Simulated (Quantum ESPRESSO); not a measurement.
# Neighbours in Al₂FeO₄, shell by shell

Hercynite (Al₂FeO₄), cubic, space group Fd3̄m (No. 227), a = 8.157 Å. This is the relaxed structure, by vdW-DF in Quantum ESPRESSO.

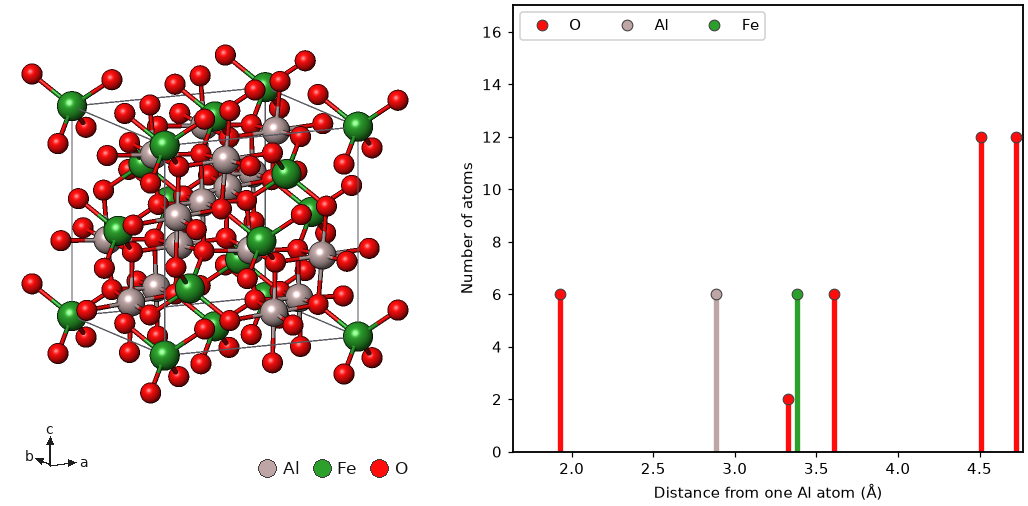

Counting outward from one Al, the atoms come in shells: 6 O at 1.93 Å, 6 Al at 2.88 Å, 2 O at 3.33 Å and 6 Fe at 3.38 Å. These are the distances at which a pair distribution function of the crystal peaks. The nearest other Al atoms lie 2.88 Å away, 1.50 times as far as the first shell.

| distance (Å) | element | atoms |
| --- | --- | --- |
| 1.927 | O | 6 |
| 2.884 | Al | 6 |
| 3.325 | O | 2 |
| 3.382 | Fe | 6 |
| 3.606 | O | 6 |
| 4.511 | O | 12 |
| 4.722 | O | 12 |

Measured cost: 4.8 min on 4 MPI ranks of Arm Neoverse V1, shared host (Quantum ESPRESSO's pw.x, cell relaxation, vdW-DF-cx, spin-polarised, Al2FeO4, 14 atoms, k-mesh 4×4×4, cutoff 612.3 eV).

[This study's Quantum ESPRESSO runs used version 7.5.]
